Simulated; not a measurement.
# Density of states and valence spectrum of Nb₂CS₂ bilayer

Nb₂CS₂ bilayer; a = 3.269 Å in the plane. Calculated with the PBEsol functional (a plane-wave cutoff of 420 eV and 12 × 12 × 1 k-points). Each shell's density of states is weighted with its atomic cross section and broadened (Gaussian of 0.45 eV, Lorentzian of 0.1 eV). Atoms further below the surface count less.

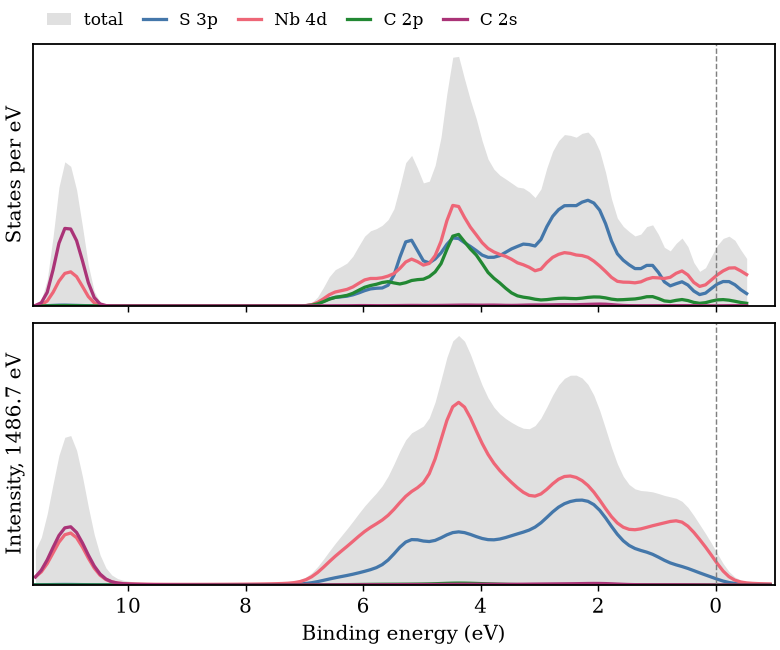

Of the filled states in the plot 35 % are Nb 4d, but they give 60 % of the intensity that these states yield at 1486.7 eV, since their cross section per electron is the larger one. In the plot the spectrum peaks at 2.4 eV (Nb 4d, 51 %), 4.4 eV (Nb 4d, 73 %) and 11.0 eV (a mix, C 2s first with 39 %). Another strong line lies outside the plot: S 3s at 12.4 eV.

The levels are Kohn–Sham ones, so measured peaks can lie elsewhere, and satellites and background are missing.

Measured cost: 24 s on 2 threads of Arm Neoverse V2, shared host (SCF, states at listed k-points, fields at the nuclei and DOS, PBEsol, Nb2CS2, 10 atoms, k-mesh 12×12×1, cutoff 420 eV).
